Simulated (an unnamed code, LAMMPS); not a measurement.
# Zn2+ FSI- in sulfolane and diethyl carbonate, from a frame at 350 K (184 atoms): geometry optimisation

Aim: bring Zn2+ FSI- in sulfolane and diethyl carbonate, from a frame at 350 K (184 atoms) to a nearby minimum of the energy and see what moves.

Program: the unnamed code. Level of theory: Kohn-Sham DFT, LDA, PAW (set soft_2), plane waves. Results are calculated unless marked as measured.

### Step 1. Set-up

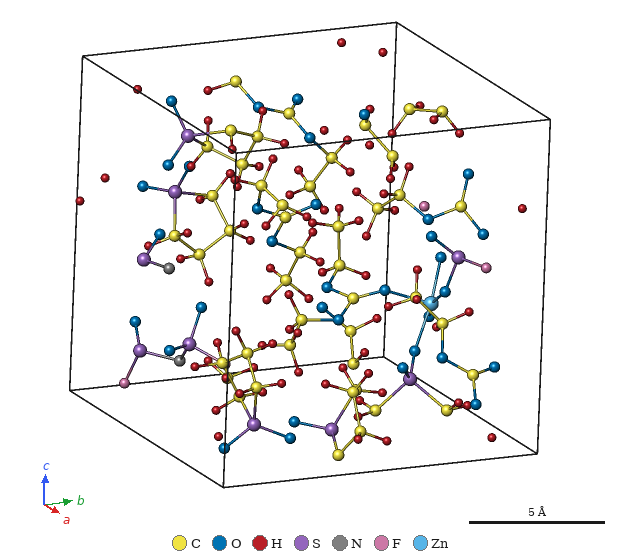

Start, viewed slightly off an axis; carbon yellow, oxygen blue, hydrogen red, sulfur purple, nitrogen grey, fluorine pink, zinc blue. Bonds to atoms that aren't drawn are left out. Some periodic images of atoms are drawn too.

The cell holds 184 atoms: 45 C, 33 O, 90 H, 9 S, 2 N, 4 F and 1 Zn. Its edges and angles: a = 13.044 Å, b = 13.044 Å, c = 13.044 Å, α = 90.0°, β = 90.0°, γ = 90.0°. 5 sulfolane, 5 diethyl carbonate, 1 Zn2+, 2 FSI- placed at random, at 1.21 g/cm³; overlaps pushed apart, then 10 ps at 550 K with divalent ions of Li, Roberts, Chakravorty and Merz (J. Chem. Theory Comput. 9, 2733 (2013)); MMFF94 bonds, angles, torsions, charges and radii (Halgren, J. Comput. Chem. 17, 490 (1996)) in harmonic and 12-6 forms; charges of ions scaled by 0.8. Snapshot after 30 ps at 350 K and fixed volume.

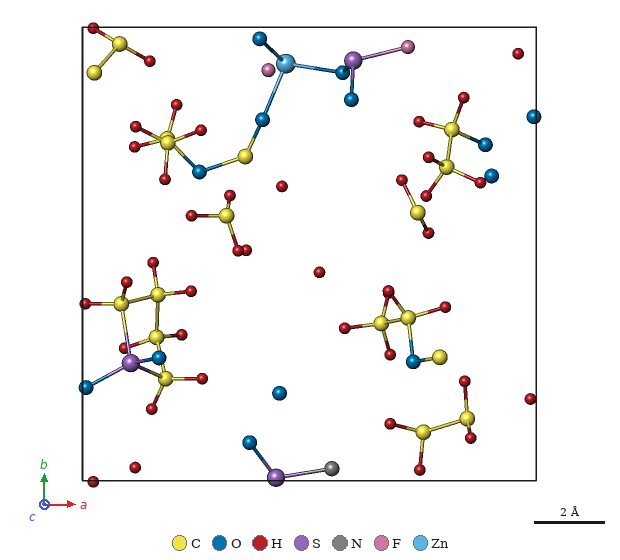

A slice 6 Å thick through the middle of the cell. Bonds to atoms that aren't drawn are left out.

Before any run, some limits are plain. The network of contacts between molecules at the start is that of the classical potential that made the cell. The functional has no dispersion term, which matters for the binding between molecules or layers, where LDA binds through overlap of densities alone. Sampling is at Γ alone, for a cell whose shortest periodic width is 13 Å.

### Step 2. How the cell was made

A classical potential makes the cell.

This step: classical MD, divalent ions of Li, Roberts, Chakravorty and Merz (J. Chem. Theory Comput. 9, 2733 (2013)); MMFF94 bonds, angles, torsions, charges and radii (Halgren, J. Comput. Chem. 17, 490 (1996)) in harmonic and 12-6 forms; charges of ions scaled by 0.8 (LAMMPS 22 Jul 2025 - Update 4).

in.lmp reads:

```
# Zn2+ FSI- in sulfolane and diethyl carbonate
units real
atom_style full
boundary p p p
bond_style harmonic
angle_style harmonic
dihedral_style opls
improper_style harmonic
special_bonds lj 0 0 0.5 coul 0 0 0.75
read_data data.lmp
neigh_modify delay 0 every 1 check yes one 4000
comm_modify cutoff 12.0
timestep 0.5
thermo_style custom step time temp pe press density
thermo_modify norm yes
# push overlapping molecules apart
pair_style soft 2.6
pair_coeff * * 0.0
variable a equal ramp(1,60)
fix ad all adapt 1 pair soft a * * v_a
velocity all create 550 773786 mom yes dist gaussian
fix lim all nve/limit 0.03
fix lan all langevin 550 550 50 773787 zero yes
thermo 1000
run 3000 post no
unfix ad
pair_style lj/cut/coul/long 9.0
pair_modify mix arithmetic tail yes
pair_coeff 1 1 0.0678 3.3680   # C
pair_coeff 2 2 0.0763 3.0430   # O
pair_coeff 3 3 0.0678 3.4070   # C
pair_coeff 4 4 0.0763 2.9870   # O
pair_coeff 5 5 0.0216 2.5400   # H
pair_coeff 6 6 0.0763 3.0960   # O
# [... 22 lines left out ...]
compute msd all msd com yes
thermo 7500
fix md all nvt temp 350 350 100
run 30000 post no
print "== T350: mean square displacement over the hold $(c_msd[4]:%.2f) A^2"
unfix md
uncompute msd
write_dump all custom T350.dump id type xs ys zs modify sort id
```

Launch:

```sh
$ lmp -in in.lmp -log none -nocite
```

What it wrote:

```text
LAMMPS (22 Jul 2025 - Update 4)
Reading data file ...
  orthogonal box = (0 0 0) to (13.04371 13.04371 13.04371)
  184 atoms
  orthogonal box = (0 0 0) to (13.04371 13.04371 13.04371)
  176 bonds
  321 angles
  357 dihedrals
  5 impropers
   Step          Time           Temp          PotEng         Press         Density
         0   0              550            0.32711616    -957.31937      1.2099993
      1000   500            540.45937      1.5956274      14676.188      1.2099993
      2000   1000           529.01854      1.6174769      17435.14       1.2099993
      3000   1500           459.92143      1.6294296      7983.4437      1.2099993
[... 29 lines left out ...]
   Step          Time           Temp          PotEng         Press         Density
[... 4 lines left out ...]
   Step          Time           Temp          PotEng         Press         Density
[... 2 lines left out ...]
     30000   29000          348.70844     -2.8912805     -788.16746      1.2099993
     37500   36500          349.80771     -2.8945254     -2150.402       1.2099993
     45000   44000          338.27446     -3.0488392     -4973.6234      1.2099993
     47000   46000          351.55409     -3.0261726      2894.8285      1.2099993
== T350: mean square displacement over the hold 11.51 A^2
```

The input also reads data.lmp (atoms, bonds and types; not printed here).

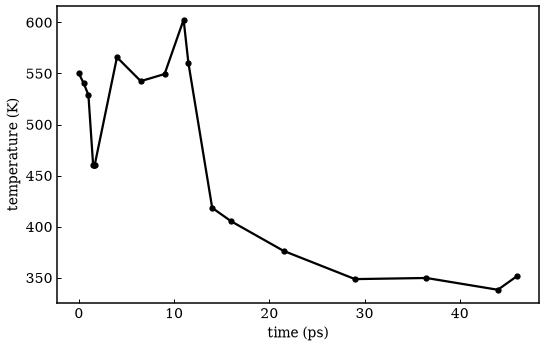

Temperature against time.

### Step 3. Single point at the start

The forces at the start show how far the geometry lies from a minimum of this functional.

input.yaml reads:

```yaml
crystal:
  lattice:
    - [13.04371, 0.0, 0.0]
    - [0.0, 13.04371, 0.0]
    - [0.0, 0.0, 13.04371]
  atoms:
    - { symbol: C, position: [0.80311, 0.69125, 0.4417] }
    - { symbol: C, position: [0.81439, 0.77381, 0.35836] }
    - { symbol: O, position: [0.88835, 0.74031, 0.28082] }
    - { symbol: C, position: [0.92691, 0.82127, 0.23288] }
    - { symbol: O, position: [0.88871, 0.90819, 0.23676] }
    - { symbol: O, position: [0.00133, 0.79669, 0.16869] }
    - { symbol: C, position: [0.01908, 0.88155, 0.09429] }
    - { symbol: C, position: [0.10884, 0.84915, 0.02617] }
    - { symbol: H, position: [0.75786, 0.62738, 0.40809] }
    - { symbol: H, position: [0.76308, 0.71274, 0.51079] }
    - { symbol: H, position: [0.87738, 0.65693, 0.46064] }
    - { symbol: H, position: [0.84048, 0.84451, 0.39384] }
    - { symbol: H, position: [0.74216, 0.79142, 0.32544] }
    - { symbol: H, position: [0.94729, 0.87902, 0.04547] }
    - { symbol: H, position: [0.03437, 0.95639, 0.12941] }
    - { symbol: H, position: [0.09759, 0.77731, 0.99014] }
    - { symbol: H, position: [0.17548, 0.85028, 0.07887] }
    - { symbol: H, position: [0.13027, 0.89408, 0.95896] }
    - { symbol: C, position: [0.46256, 0.46636, 0.2236] }
    - { symbol: C, position: [0.38199, 0.54067, 0.2673] }
    - { symbol: O, position: [0.41922, 0.64007, 0.26857] }
    - { symbol: C, position: [0.35908, 0.71453, 0.30778] }
    - { symbol: O, position: [0.39693, 0.79562, 0.33476] }
    - { symbol: O, position: [0.25778, 0.68034, 0.3147] }
    - { symbol: C, position: [0.18679, 0.75359, 0.35236] }
    - { symbol: C, position: [0.18822, 0.74452, 0.47004] }
    - { symbol: H, position: [0.5224, 0.45913, 0.27798] }
    - { symbol: H, position: [0.49066, 0.48296, 0.14852] }
    - { symbol: H, position: [0.42446, 0.39625, 0.21829] }
    - { symbol: H, position: [0.36097, 0.50777, 0.34043] }
    - { symbol: H, position: [0.318, 0.53562, 0.22133] }
    - { symbol: H, position: [0.20747, 0.82845, 0.32082] }
    [... 146 atom lines left out ...]
    - { symbol: F, position: [0.2379, 0.0547, 0.08568] }
    - { symbol: S, position: [0.45245, 0.14921, 0.25458] }
    - { symbol: O, position: [0.43438, 0.19238, 0.35527] }
    - { symbol: O, position: [0.5124, 0.05669, 0.2624] }
    - { symbol: F, position: [0.53896, 0.22262, 0.2123] }
    - { symbol: Zn, position: [0.44836, 0.9193, 0.2975] }
kpoints:
  mp_grid: { grid: [1, 1, 1] }
hamiltonian:
  xc: lda
scf:
  occupations: { method: fixed }
output:
  forces: true
  stress: true
  populations: true
  dos:
    method: { smearing: { sigma: 0.1 } }
    de: 0.1
    projected: { site_lists: { C: [C], F: [F], H: [H], "N": ["N"], O: [O] } }
  eigenvalues: true
```

Launch:

```sh
$ dft run input.yaml --threads 4 --pin off --max-ram 8192MiB --backend cpu --events-out ev --progress --plain --runs-dir out
```

What it wrote:

```text
Engine: dft, x86_64-unknown-linux-gnu
Pseudopotentials: kind: paw
Pseudopotential: C, paw, valence charge 4, recommended cutoff 420 eV (normal), C.paw
Pseudopotential: O, paw, valence charge 6, recommended cutoff 420 eV (normal), O.paw
Pseudopotential: H, paw, valence charge 1, recommended cutoff 420 eV (normal), H.paw
Pseudopotential: S, paw, valence charge 6, recommended cutoff 420 eV (normal), S.paw
Pseudopotential: N, paw, valence charge 5, recommended cutoff 420 eV (normal), N.paw
Pseudopotential: F, paw, valence charge 7, recommended cutoff 420 eV (normal), F.paw
Pseudopotential: Zn, paw, valence charge 12, recommended cutoff 420 eV (normal), Zn.paw
[... 3 lines on functional and potentials left out ...]
Crystal: 184 atoms, lattice volume = 2219.236 Å³
Basis set: ecut = 420 eV, 43507 PW (Γ)
Bands: 470, of which v1, the nominal top of the filled ones, is band 286 counted from 1 (285 counted from 0)
Symmetry: 1 space group operations
Space group: P1 (ITA 1), of the structure as read, at distance tolerance 1.3e-4 Å
k-points: 1
[... 21 lines on functional and potentials left out ...]
Initial density: superposition of atomic densities (neutral atoms: chi_scale 0, normalization atom), corrected by the library's trained network
Initial wavefunctions: pseudopotential atomic-orbital guess
Functional: x = slater, c = lda
SCF iter   1: F=—  HF=-45634.722055 eV  |F-HF|=—  |Δ(HF+E_count)|=         —  Δρ=1.02e-2  dr2=2.19e0  ethr=1.77e-3  ⟨swp⟩=4.0  Hψ=1781  notcnv=0  defer=181
preconditioner: auto → Resta (q_TF=auto, 2.176 Å⁻¹)  ε∞=2.4  [insulator: Δε(μ)=4.298 eV  Ē_g=15.650 eV  n_scr=388 (ndim 8)  ℏωp=18.7 eV  f_vac=0.319  ε∞_Penn≈2.4]
SCF iter   2: F=—  HF=-45634.044114 eV  |F-HF|=—  |Δ(HF+E_count)|=   6.78e-1  Δρ=4.10e-3  dr2=4.15e-1  ethr=3.82e-4  ⟨swp⟩=3.0  Hψ=759  notcnv=0  defer=181
SCF iter   3: F=—  HF=-45633.922733 eV  |F-HF|=—  |Δ(HF+E_count)|=   1.21e-1  Δρ=2.11e-3  dr2=1.31e-1  ethr=7.25e-5  ⟨swp⟩=3.0  Hψ=574  notcnv=0  defer=182
SCF iter   4: F=—  HF=-45633.886777 eV  |F-HF|=—  |Δ(HF+E_count)|=   3.60e-2  Δρ=7.96e-4  dr2=2.12e-2  ethr=2.29e-5  ⟨swp⟩=3.0  Hψ=798  notcnv=0  defer=182
SCF iter   5: F=—  HF=-45633.882764 eV  |F-HF|=—  |Δ(HF+E_count)|=   4.01e-3  Δρ=4.20e-4  dr2=4.48e-3  ethr=3.70e-6  ⟨swp⟩=2.0  Hψ=573  notcnv=0  defer=182
SCF iter   6: F=—  HF=-45633.882275 eV  |F-HF|=—  |Δ(HF+E_count)|=   4.88e-4  Δρ=1.65e-4  dr2=6.82e-4  ethr=7.84e-7  ⟨swp⟩=2.0  Hψ=574  notcnv=0  defer=182
SCF iter   7: F=—  HF=-45633.882341 eV  |F-HF|=—  |Δ(HF+E_count)|=   6.51e-5  Δρ=6.94e-5  dr2=1.09e-4  ethr=1.19e-7  ⟨swp⟩=2.0  Hψ=570  notcnv=0  defer=182
SCF iter   8: F=—  HF=-45633.882370 eV  |F-HF|=—  |Δ(HF+E_count)|=   2.94e-5  Δρ=2.90e-5  dr2=1.87e-5  ethr=1.90e-8  ⟨swp⟩=2.0  Hψ=572  notcnv=0  defer=181
SCF iter   9: F=—  HF=-45633.882649 eV  |F-HF|=—  |Δ(HF+E_count)|=   2.79e-4  Δρ=9.47e-6  dr2=2.51e-6  ethr=3.27e-9  ⟨swp⟩=2.0  Hψ=722  notcnv=0  defer=181
SCF iter  10: F=—  HF=-45633.882652 eV  |F-HF|=—  |Δ(HF+E_count)|=   3.17e-6  Δρ=5.52e-6  dr2=6.96e-7  ethr=4.39e-10  ⟨swp⟩=2.0  Hψ=576  notcnv=0  defer=181
SCF iter  11: F=—  HF=-45633.882653 eV  |F-HF|=—  |Δ(HF+E_count)|=   3.96e-7  Δρ=2.07e-6  dr2=1.03e-7  ethr=1.22e-10  ⟨swp⟩=2.0  Hψ=571  notcnv=0  defer=181
SCF iter  12: F=-45633.882653 eV  HF=-45633.882653 eV  |F-HF|=2.34e-8  |Δ(HF+E_count)|=   9.81e-8  Δρ=9.73e-7  dr2=2.24e-8  ethr=1.75e-11  ⟨swp⟩=20.0  Hψ=3304  notcnv=0
SCF 1 converged in 12 iterations: F = -45633.882653 eV  dr2 = 2.24e-8
  greatest PAW one-centre occupation: 0.992 electrons in one spin orbital (limit 2), on the Zn atom at site 183 (counted from 0), in its partial waves of l = 2
SCF converged after 12 iterations
Free energy (F): -45633.882653 eV
Harris-Foulkes:  -45633.882653 eV  (|F-HF|=2.34e-8)
Internal energy: -45633.882653 eV  (E = F + TS)
E sigma→0 (E₀):  -45633.882653 eV
Fermi energy:    -1.370310 eV
--- Per-component energies (eV) ---
  E_band       = -4974.308468
  E_kinetic    = 13384.532388
  E_local      = -59070.508657  (includes V_loc(G=0)·N_el)
  E_nonlocal   = 4348.229792
  E_hartree    = 23459.802092
  E_xc         = -6735.250983
  E_vxc        = -8144.960732  (∫ρ·V_xc dr)
  E_paw        = -16924.297048  (= ΣΔE_a)
  E_vpaw       = -2411.172017  (= ΣTr[D̂ρ^β])
  E_aug_tail   = -0.028397  (compensation charges beyond the density's cutoff)
  E_ewald      = -4105.936727
  E_core_change = 9.574886  (= ΣΔE_core)
  E_smearing   = -0.000000  (= −TS)
  E_closure    = -0.000000  (closes the sum)
  Σ components = -45633.882653   (vs F -45633.882653, Δ=0.00e0)
--- Forces (eV/Å), atoms counted from 1 ---
  atom   1  C      0.18155376    -0.74774445    -2.14112336
  atom   2  C      1.05837800    -1.21847006     1.80270269
  atom   3  O     -0.17301242     0.50605568     1.01417030
  atom   4  C     -1.57170459     1.80648502    -1.08436332
  atom   5  O      0.89043034    -1.68783963     0.47790163
  atom   6  O      0.53222711     0.83701174    -0.07003040
  atom   7  C     -0.23662708    -1.58746479    -2.15012606
  atom   8  C      0.25932298     0.75972870     1.79811865
  atom   9  H      0.04758418     0.03619699     0.12650657
  atom  10  H     -0.21475934     0.64974097     0.43619992
  atom  11  H      0.23099852     0.19335440     0.24679339
  atom  12  H      0.43752663     0.37794095    -0.02430601
  atom  13  H     -1.15638107     0.11508350    -0.99794386
  atom  14  H      0.65176363     0.63740315     0.73571259
[...]
atom 183  F     -0.67046356     0.19904914    -0.84368969
  atom 184  Zn     0.99918885     0.90551962    -1.73064948
  max |Σ_I F_I| component: 2.21e-4 eV/Å
--- Stress (GPa, compression-positive) ---
        1.158914      -0.180099       0.603600
       -0.180099       1.177045       0.102615
        0.603600       0.102615      -0.551268
  P = ⅓ Tr σ = 0.5949 GPa (5.949 kbar)
--- Band table (eV) ---
  k-point 0: bands = ["-27.1861", "-27.1126", "-26.5085", "-26.4703", [... 454 levels ...], "10.0781", "10.1453", "10.1890", "10.1926", "10.2386", "10.2729", "10.3114", "10.3275", "10.3361", "10.3823", "10.4145", "10.4337"]
--- Löwdin populations: 184 sites ---
  site symbol       q [e]
     0      C      4.4985
     1      C      4.0905
     2      O      6.2639
[...]
183     Zn     10.4354
  spilling = 0.015854 (of n_electrons = 572.000000)
```

The job ended after 18 s (4 threads of AMD EPYC 9R45, shared host; peak memory 3.1 GiB; 57 s of CPU time).

The column dr2 measures how far the density is from self-consistency, as an energy; F and HF (Harris–Foulkes) agree once it is small.

Read from the output:

| Property | Result |
| --- | --- |
| free energy | -45633.8827 eV |
| free energy per atom | -248.0102 eV/atom |
| SCF cycles | 12 |
| pressure | 0.5949 GPa |
| r.m.s. force component | 1.024 eV/Å |
| longest force | 5.753 eV/Å |
| Fermi energy | -1.37 eV |
| gap (highest filled to lowest empty level) | 4.101 eV |
| spilling of the projection | 0.01585 |

The r.m.s. force component of 1.0 eV/Å and the pressure of 0.59 GPa set the starting point.

Neighbours are counted within 1.34 Å (H-C), 1.85 Å (C-C), 1.73 Å (C-O), 2.21 Å (C-S), 1.88 Å (O-S), 2.43 Å (O-Zn), 1.98 Å (S-F), 2.02 Å (S-N).

Length of the force by element and coordination:

```
element  coordination  atoms  mean length of the force (eV/Å)  spread  least  most
      C           all     45                             1.93   0.894  0.479  5.01
      C             3      5                             1.90   0.818  0.870  2.63
      C             4     40                             1.94   0.903  0.479  5.01
      F           all      4                             1.08   0.434  0.374  1.48
      H           all     90                             1.11   0.694  0.140  3.87
      N           all      2                             1.66   0.668  0.991  2.33
      O           all     33                             1.57   0.868  0.281  3.76
      O             1     17                             1.39   0.538  0.434  2.52
      O             2     16                             1.76    1.08  0.281  3.76
      S           all      9                             2.69    1.90  0.662  5.75
     Zn           all      1                             2.19       0   2.19  2.19
```

(Part 1 of 3 ends here.)

[Logs are printed without paths, hosts, clocks, repeated set-up lines and the standing remarks that a program may print on its own settings, such as how far it seeks lower states.]

[Hosts, paths, dates, database ids (printed as entryN), source tags and the programs' standing remarks are cut or masked in the printed files.]

[The MMFF94 radii named for the starting cell were scaled by 0.96; in molecules described by MMFF94, hydrogen bound to N, O or S took a small fixed 12-6 site in their place.]
